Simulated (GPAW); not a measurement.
# BaS: ε₂ on two meshes of k-points

BaS, cubic, space group Fm3̄m (No. 225), a = 6.388 Å. Two runs with PBE in GPAW differ in the mesh of k-points. The plot shows ε₂, with Lorentzian lines of 0.30 eV full width. The finer run also keeps more bands (59 against 40), which lie too high to show in the plot.

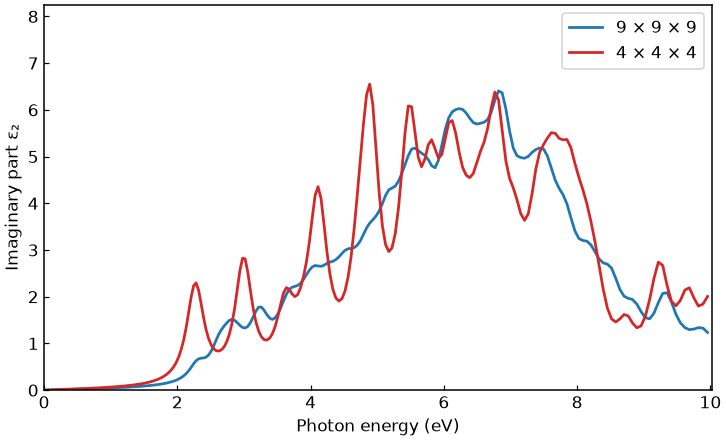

The two curves differ by up to 45 % of the tallest peak. The coarse mesh has peaks at 2.3, 3.0, 4.1 and 4.9 eV where the fine one gives less than two thirds of the height. With few points each transition shows as a line of its own, so such peaks belong largely to the sampling, not to the crystal.

Values given without a source come from calculations.

Wall times in the study that this comes from, which may hold more runs than are used here (GPAW, PBE, BaS, 2 atoms, cutoff 500 eV), all on 1 thread of Arm Neoverse V1, shared host:

| run | k-mesh | local-field cutoff | wall time |
| --- | --- | --- | --- |
| SCF | 6×6×6 | – | 6 s |
| states at fixed density | 9×9×9 | – | 1.8 min |
| dielectric function | 9×9×9 | 60 eV | 13 s |
| states at fixed density | 4×4×4 | – | 17 s |
| dielectric function | 4×4×4 | 60 eV | 4.6 s |

Each time is that of one step. Some steps read the files of earlier runs, which need not all be listed here.
